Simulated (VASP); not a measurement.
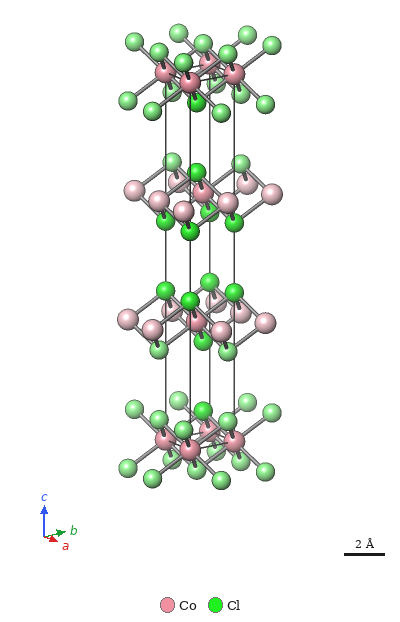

The structure as given in the input (ball-and-stick view of the cell 3 times as large as that of the calculation, set on its symmetry axes, seen slightly off an axis; neighbours outside the cell are drawn fainter). Near neighbours in the crystal (not all of them lie inside the picture): Co has 6 Cl at 2.42 Å; Cl has 3 Co at 2.42 Å.

CoCl$_{2}$: band-structure run (part 1 of 2)

The run: band-structure run of CoCl$_{2}$ (R-3m, 3 atoms in the cell). Method and program: Kohn-Sham DFT of a periodic cell, PBE with D3(BJ), VASP PAW PBE potentials, recommended, spin-polarised (VASP 6.6.1).

The structure derives from an entry of the Crystallography Open Database.

OSZICAR
```
N       E                     dE             d eps       ncg     rms          rms(c)
DAV:   1     0.168129740041E+03    0.16813E+03   -0.99026E+03  7488   0.986E+02
DAV:   2     0.401094593902E+01   -0.16412E+03   -0.15160E+03  8210   0.234E+02
DAV:   3    -0.132649225169E+02   -0.17276E+02   -0.17009E+02  9398   0.853E+01
DAV:   4    -0.136642924874E+02   -0.39937E+00   -0.39871E+00  8774   0.138E+01
DAV:   5    -0.136799880646E+02   -0.15696E-01   -0.15694E-01 11000   0.269E+00    0.127E+01
DAV:   6    -0.123162426168E+02    0.13637E+01   -0.40749E+00  9474   0.308E+01    0.114E+01
DAV:   7    -0.123966569661E+02   -0.80414E-01   -0.62807E-01  8624   0.419E+00    0.863E+00
DAV:   8    -0.124192584916E+02   -0.22602E-01   -0.49396E-01  9924   0.588E+00    0.521E+00
DAV:   9    -0.123949036282E+02    0.24355E-01   -0.29536E-01 11018   0.455E+00    0.179E+00
DAV:  10    -0.124153318056E+02   -0.20428E-01   -0.52282E-02  8614   0.184E+00    0.863E-01
DAV:  11    -0.124094040098E+02    0.59278E-02   -0.76704E-03 10016   0.975E-01    0.490E-01
DAV:  12    -0.124073790212E+02    0.20250E-02   -0.23310E-02 10974   0.725E-01    0.131E-01
DAV:  13    -0.124075725684E+02   -0.19355E-03   -0.68899E-04 10494   0.207E-01    0.711E-02
DAV:  14    -0.124075585239E+02    0.14044E-04   -0.68520E-05 10786   0.886E-02    0.409E-02
DAV:  15    -0.124075622317E+02   -0.37079E-05   -0.19564E-05  8666   0.355E-02    0.176E-02
DAV:  16    -0.124075688467E+02   -0.66149E-05   -0.18055E-05  9636   0.397E-02    0.702E-03
DAV:  17    -0.124075689951E+02   -0.14849E-06   -0.12483E-06 10078   0.794E-03    0.405E-03
DAV:  18    -0.124075689822E+02    0.12919E-07   -0.34800E-07  8110   0.506E-03
   1 F= -.13074805E+02 E0= -.13074805E+02  d E =-.198214E-12  mag=     3.0000
       N       E                     dE             ncg
DAV:   1     0.102057137213E+05   -0.26510E+05     7480
DAV:   2    -0.311577137790E+04   -0.13321E+05     8242
DAV:   3    -0.445509969049E+04   -0.13393E+04     9428
DAV:   4    -0.448567688784E+04   -0.30577E+02     8660
DAV:   5    -0.448677905648E+04   -0.11022E+01    11098
DAV:   6    -0.448680679646E+04   -0.27740E-01     9364
DAV:   7    -0.448680727821E+04   -0.48176E-03    11262
DAV:   8    -0.448680728208E+04   -0.38647E-05     8816
DAV:   9    -0.448680728213E+04   -0.55915E-07     6634
       N       E                     dE             ncg
DAV:   1     0.973284467088E+04   -0.48630E+05     7480
DAV:   2    -0.337087606657E+04   -0.13104E+05     8202
DAV:   3    -0.466940585975E+04   -0.12985E+04     9354
DAV:   4    -0.469870264877E+04   -0.29297E+02     8876
DAV:   5    -0.469980745593E+04   -0.11048E+01    11040
DAV:   6    -0.469983980534E+04   -0.32349E-01     9744
DAV:   7    -0.469984032113E+04   -0.51580E-03    11170
DAV:   8    -0.469984032546E+04   -0.43244E-05     9220
DAV:   9    -0.469984032552E+04   -0.59837E-07     6558
       N       E                     dE             ncg
DAV:   1     0.493143894839E+05   -0.11690E+05     1584
DAV:   2     0.465098083445E+05   -0.28046E+04     1778
DAV:   3     0.462389556878E+05   -0.27085E+03     1988
DAV:   4     0.462330634586E+05   -0.58922E+01     1934
DAV:   5     0.462328528511E+05   -0.21061E+00     2306
DAV:   6     0.462328453556E+05   -0.74955E-02     2152
DAV:   7     0.462328452017E+05   -0.15397E-03     2342
DAV:   8     0.462328452005E+05   -0.11279E-05     1994
DAV:   9     0.462328452005E+05   -0.16284E-07     1428
```

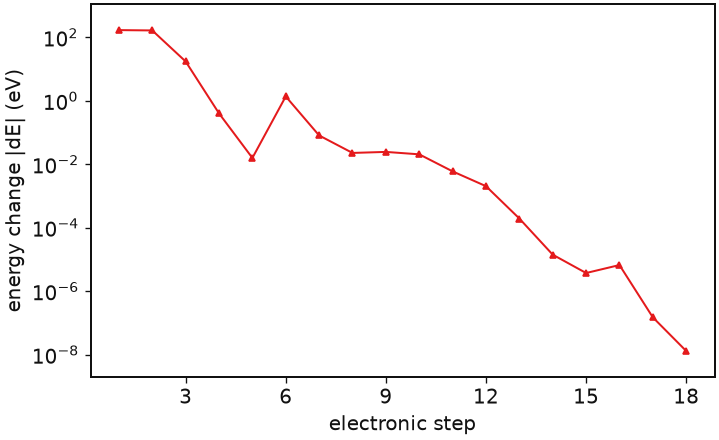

Convergence of the self-consistent field: energy change |dE| against the electronic step. It takes 18 electronic steps. The density is held fixed in the first few steps, and dE rises again when its update begins.

Parts of OUTCAR
```
SYSTEM = CoCl2
   PREC = Accurate
   ENCUT = 520
   EDIFF = 1E-7
   ISMEAR = 0
   LREAL = .FALSE.
   LASPH = .TRUE.
   NELM = 150
   ISIF = 2
   ISPIN = 2
   LORBIT = 11
   GGA = PE
   IVDW = 12
   AMIX = 0.2
   AMIX_MAG = 0.8
 IVDW          = 12
 VDW_S6        =  1.00000000  s6, scaling of the dipole-dipole dispersion
 VDW_S8        =  0.78750002  s8, scaling of the dipole-quadrupole dispersion
 VDW_A1        =  0.42890000  a1, scaling of the critical radii
 VDW_A2        =  4.44070005  a2, offset of the critical radii
 VDW_RADIUS    = 50.20216178  two-body interaction cutoff (in Angstroms)
 VDW_CNRADIUS  = 21.16708996  CN, coordination number cutoff (in Angstroms)

 ion  position               nearest neighbor table
   1  0.000  0.000  0.000-   2 2.42   3 2.42   2 2.42   2 2.42   3 2.42   3 2.42
   2  0.595  0.595  0.595-   1 2.42   1 2.42   1 2.42
   3  0.405  0.405  0.405-   1 2.42   1 2.42   1 2.42

  LATTYP: Found a trigonal (rhomboedric) cell.
 ALAT       =     6.5368070876
 COS(alpha) =     0.8573270166

  Lattice vectors:

 A1 = (   1.7459087517,   1.0080008844,   6.2181656257)
 A2 = (  -1.7459087517,   1.0080008844,   6.2181656257)
 A3 = (   0.0000000000,  -2.0160017793,   6.2181656258)

Analysis of symmetry for initial positions (statically):
=====================================================================
 Subroutine PRICEL returns:
 Original cell was already a primitive cell.

 Routine SETGRP: Setting up the symmetry group for a
 trigonal (rhombohedral) supercell.

 Subroutine GETGRP returns: Found 12 space group operations
 (whereof 12 operations were pure point group operations)
 out of a pool of 12 trial point group operations.

The static configuration has the point symmetry D_3d.

Analysis of symmetry for dynamics (positions and initial velocities):
=====================================================================
 Subroutine PRICEL returns:
 Original cell was already a primitive cell.

 Routine SETGRP: Setting up the symmetry group for a
 trigonal (rhombohedral) supercell.

 Subroutine GETGRP returns: Found 12 space group operations
 (whereof 12 operations were pure point group operations)
 out of a pool of 12 trial point group operations.

The dynamic configuration has the point symmetry D_3d.

Analysis of structural, dynamic, and magnetic symmetry:
=====================================================================
 Subroutine PRICEL returns:
 Original cell was already a primitive cell.

 Routine SETGRP: Setting up the symmetry group for a
 trigonal (rhombohedral) supercell.

 Subroutine GETGRP returns: Found 12 space group operations
 (whereof 12 operations were pure point group operations)
 out of a pool of 12 trial point group operations.

The overall configuration has the point symmetry D_3d.

 Subroutine INISYM returns: Found 12 space group operations
 (whereof 12 operations are pure point group operations),
 and found     1 'primitive' translations

----------------------------------------------------------------------------------------

                                     Primitive cell

  volume of cell :      65.6593

  direct lattice vectors                    reciprocal lattice vectors
     1.745908752  1.008000884  6.218165626     0.286383810  0.165343770  0.053606378
    -1.745908752  1.008000884  6.218165626    -0.286383810  0.165343770  0.053606378
     0.000000000 -2.016001779  6.218165626     0.000000000 -0.330687539  0.053606377

  length of vectors
     6.536807088  6.536807088  6.536807089     0.335004317  0.335004317  0.335004317

  position of ions in fractional coordinates (direct lattice)
     0.000000000  0.000000000  0.000000000
     0.594962985  0.594962985  0.594962985
     0.405037015  0.405037015  0.405037015

  ion indices of the primitive-cell ions
   primitive index   ion index
                 1           1
                 2           2
                 3           3

----------------------------------------------------------------------------------------

 KPOINTS: Automatic mesh

Automatic generation of k-mesh.
 Grid dimensions read from file:
 generate k-points for:    9    9    9

 Generating k-lattice:

  Cartesian coordinates                     Fractional coordinates (reciprocal lattice)
     0.031820423  0.018371530  0.005956264     0.111111111  0.000000000  0.000000000
    -0.031820423  0.018371530  0.005956264     0.000000000  0.111111111  0.000000000
     0.000000000 -0.036743060  0.005956264     0.000000000  0.000000000  0.111111111

  Length of vectors
     0.037222702  0.037222702  0.037222702

  Shift w.r.t. Gamma in fractional coordinates (k-lattice)
     0.000000000  0.000000000  0.000000000

 Subroutine IBZKPT returns following result:
 ===========================================

 Found     85 irreducible k-points:

 Following reciprocal coordinates:
            Coordinates               Weight
  0.000000  0.000000  0.000000      1.000000
  0.111111  0.000000  0.000000      6.000000
  0.222222 -0.000000  0.000000      6.000000
  0.333333  0.000000 -0.000000      6.000000
  0.444444 -0.000000  0.000000      6.000000
  0.111111  0.111111  0.000000      6.000000
  0.222222  0.111111  0.000000     12.000000
  0.333333  0.111111 -0.000000     12.000000
  0.444444  0.111111  0.000000     12.000000
 -0.444444  0.111111 -0.000000     12.000000
 -0.333333  0.111111  0.000000     12.000000
 -0.222222  0.111111  0.000000     12.000000
 -0.111111  0.111111  0.000000      6.000000
  0.222222  0.222222  0.000000      6.000000
  0.333333  0.222222  0.000000     12.000000
  0.444444  0.222222  0.000000     12.000000
 -0.444444  0.222222 -0.000000     12.000000
 -0.333333  0.222222  0.000000     12.000000
 -0.222222  0.222222  0.000000      6.000000
  0.333333  0.333333  0.000000      6.000000
  0.444444  0.333333  0.000000     12.000000
 -0.444444  0.333333 -0.000000     12.000000
 -0.333333  0.333333  0.000000      6.000000
  0.444444  0.444444  0.000000      6.000000
 [... further k-points ...]
   k-points           NKPTS =     85   k-points in BZ     NKDIM =     85   number of bands    NBANDS=     22
   number of dos      NEDOS =    301   number of ions     NIONS =      3
   total plane-waves  NPLWV = 125000
   dimension x,y,z NGX =    50 NGY =   50 NGZ =   50
   dimension x,y,z NGXF=   100 NGYF=  100 NGZF=  100
   ions per type =               1   2
   NGX,Y,Z   is equivalent  to a cutoff of  12.72, 12.72, 12.72 a.u.
   NGXF,Y,Z  is equivalent  to a cutoff of  25.43, 25.43, 25.43 a.u.
 SYSTEM =  CoCl2
   PREC   = accura    normal or accurate (medium, high low for compatibility)
   ISTART =      0    job   : 0-new  1-cont  2-samecut
   ICHARG =      2    charge: 1-file 2-atom 10-const
   ISPIN  =      2    spin polarized calculation?
   LNONCOLLINEAR =      F non collinear calculations
   LSORBIT =      F    spin-orbit coupling
   LASPH  =      T    aspherical Exc in radial PAW
   ENCUT  =  520.0 eV  38.22 Ry    6.18 a.u.  12.15 12.15 12.15*2*pi/ulx,y,z
   NELM   =    150;   NELMIN=  2; NELMDL= -5     # of ELM steps
   EDIFF  = 0.1E-06   stopping-criterion for ELM
   LREAL  =      F    real-space projection
   EDIFFG = 0.1E-05   stopping-criterion for IOM
   NSW    =      0    number of steps for IOM
   IBRION =     -1    ionic relax: 0-MD 1-quasi-New 2-CG
   NFREE  =      0    steps in history (QN), initial steepest desc. (CG)
   ISIF   =      2    stress and relaxation
   ISYM   =      2    0-nonsym 1-usesym 2-fastsym
   POTIM  = 0.5000    time-step for ionic-motion
   TEBEG  =    0.0;   TEEND  =   0.0 temperature during run
   PSTRESS=    0.0 pullay stress
   NELECT =      23.0000    total number of electrons
   NUPDOWN=      -1.0000    fix difference up-down
   EMIN   =  10.00;   EMAX   =-10.00  energy-range for DOS
   EFERMI =   0.00;   METHOD = LEGACY
   ISMEAR =     0;   SIGMA  =   0.03  broadening in eV -4-tet -1-fermi 0-gaus
   EFERMI_NEDOS =   21; number of points for ismear=-14 and -15
   IALGO  =     38    algorithm
   IMIX   =      4    mixing-type and parameters
     AMIX     =   0.20;   BMIX     =  0.00
     AMIX_MAG =   0.80;   BMIX_MAG =  0.00
  volume/ion in A,a.u.               =      21.89       147.70
  Fermi-wavevector in a.u.,A,eV,Ry     =   1.154034  2.180809 18.120178  1.331796
  Thomas-Fermi vector in A             =   2.290674
   LORBIT       =     11    0 simple, 1 ext, 2 COOP (PROOUT), +10 PAW based schemes
   GGA     = PE    functional components
   LHFCALC =     F    Hartree Fock is set to
   AEXX    =    0.0000 exact exchange contribution
   IVDW    =    12    specifies the selected vdW correction
   LEPSILON=     F    determine dielectric tensor
   LRPA    =     F    only Hartree local field effects (RPA)
 spin polarized calculation
 Gauss-broadening in eV      SIGMA  =   0.03
  energy-cutoff  :      520.00
  volume of cell :       65.66
 maximum number of plane-waves:      1800
 NGX is ok and might be reduce to    50
   NGX = 25   NGY = 25   NGZ = 25

 number of electron      23.0000000 magnetization       2.9999998

 Free energy of the ion-electron system (eV)
  ---------------------------------------------------
  ext. energy  EPLUGINS =         0.00000000
  ---------------------------------------------------
  free energy    TOTEN  =       -12.40756898 eV

  energy without entropy =      -12.40756898  energy(sigma->0) =      -12.40756898

 the core state eigenenergies are
   1-  1s  -7583.0933  2s   -889.1684  2p   -760.1354  3s    -92.4960  3p    -55.7853

   2-  1s  -2741.8025  2s   -243.4299  2p   -182.3447
   3-  1s  -2741.8025  2s   -243.4299  2p   -182.3447

 E-fermi :   2.6992     XC(G=0):  -8.8803     alpha+bet : -8.6632

 val. band max:        2.5250631070   @ k =  -0.4444   0.4444   0.0000
 cond. band min:       2.8359558228   @ k =  -0.3333   0.3333   0.0000
 fundamental gap:      0.3108927158
 Fermi energy:         2.6992209700

 spin component 1

 k-point     1 :       0.0000    0.0000    0.0000
  band No.  band energies     occupation
      1     -13.4379      1.00000
      2     -12.5002      1.00000
      3      -3.1052      1.00000
      4      -1.8700      1.00000
      5      -1.8700      1.00000
      6      -0.1556      1.00000
      7       0.4393      1.00000
      8       0.4393      1.00000
      9       0.5684      1.00000
     10       0.5684      1.00000
     11       0.5890      1.00000
     12       2.2956      1.00000
     13       2.2956      1.00000
     14       6.7283      0.00000
     15       8.4746      0.00000
     16      11.6221      0.00000
     17      11.6221      0.00000
     18      11.8100      0.00000
     19      13.6111      0.00000
     20      14.1146      0.00000
     21      14.1146      0.00000
     22      16.9398      0.00000

 k-point     2 :       0.1111    0.0000    0.0000
  band No.  band energies     occupation
      1     -13.3526      1.00000
      2     -12.4702      1.00000
      3      -2.9930      1.00000
      4      -1.9724      1.00000
      5      -1.8476      1.00000
      6      -0.4504      1.00000
      7       0.0497      1.00000
      8       0.0806      1.00000
      9       0.6584      1.00000
     10       0.7411      1.00000
     11       0.8698      1.00000
     12       2.0065      1.00000
     13       2.2092      1.00000
     14       7.2328      0.00000
     15       9.0084      0.00000
     16      10.6737      0.00000
     17      11.9048      0.00000
     18      12.3887      0.00000
     19      13.2701      0.00000
     20      13.3246      0.00000
     21      14.3477      0.00000
     22      15.7106      0.00000

 k-point     3 :       0.2222   -0.0000    0.0000
  band No.  band energies     occupation
      1     -13.1211      1.00000
      2     -12.3970      1.00000
      3      -2.7128      1.00000
      4      -2.1792      1.00000
      5      -1.7978      1.00000
      6      -1.4005      1.00000
      7      -0.2725      1.00000
      8      -0.1043      1.00000
      9       0.4422      1.00000
     10       0.7963      1.00000
     11       1.0210      1.00000
     12       1.7436      1.00000
     13       2.0752      1.00000
     14       8.1876      0.00000
     15       9.1452      0.00000
     16      10.5461      0.00000
     17      12.1484      0.00000
     18      12.3448      0.00000
     19      12.4658      0.00000
     20      13.5888      0.00000
     21      14.5836      0.00000
     22      14.9496      0.00000

 k-point     4 :       0.3333    0.0000   -0.0000
  band No.  band energies     occupation
      1     -12.8173      1.00000
      2     -12.3286      1.00000
      3      -2.7595      1.00000
      4      -2.3677      1.00000
      5      -1.8222      1.00000
      6      -1.7620      1.00000
      7      -0.4780      1.00000
      8      -0.2442      1.00000
      9      -0.2275      1.00000
     10       0.7955      1.00000
     11       0.9036      1.00000
     12       1.9242      1.00000
     13       2.0674      1.00000
     14       8.0122      0.00000
     15       8.9444      0.00000
     16      10.7492      0.00000
     17      11.9368      0.00000
     18      12.4410      0.00000
     19      12.6863      0.00000
     20      14.4026      0.00000
     21      14.7345      0.00000
     22      15.8389      0.00000

 k-point     5 :       0.4444   -0.0000    0.0000
  band No.  band energies     occupation
      1     -12.5639      1.00000
      2     -12.3214      1.00000
      3      -3.2505      1.00000
      4      -2.3633      1.00000
      5      -1.7577      1.00000
      6      -1.5278      1.00000
      7      -0.7330      1.00000
      8      -0.5360      1.00000
      9      -0.4143      1.00000
     10       0.7368      1.00000
     11       0.7747      1.00000
     12       2.0952      1.00000
     13       2.1093      1.00000
     14       7.4949      0.00000
     15       8.8472      0.00000
     16      10.5314      0.00000
     17      11.7784      0.00000
     18      12.6283      0.00000
     19      13.1877      0.00000
     20      14.7679      0.00000
     21      15.8892      0.00000
     22      16.3060      0.00000

 [... the levels of 6 k-points are left out ...]
```

The PBE+D3(BJ) band structure behind this (3 atoms in its input) took 15 min (wall time) on one MPI rank of Intel Xeon 6975P-C (Granite Rapids). Launch command: `mpirun -np 1 vasp_std > vasp.out`. The host was shared with other jobs, which can slow a run.
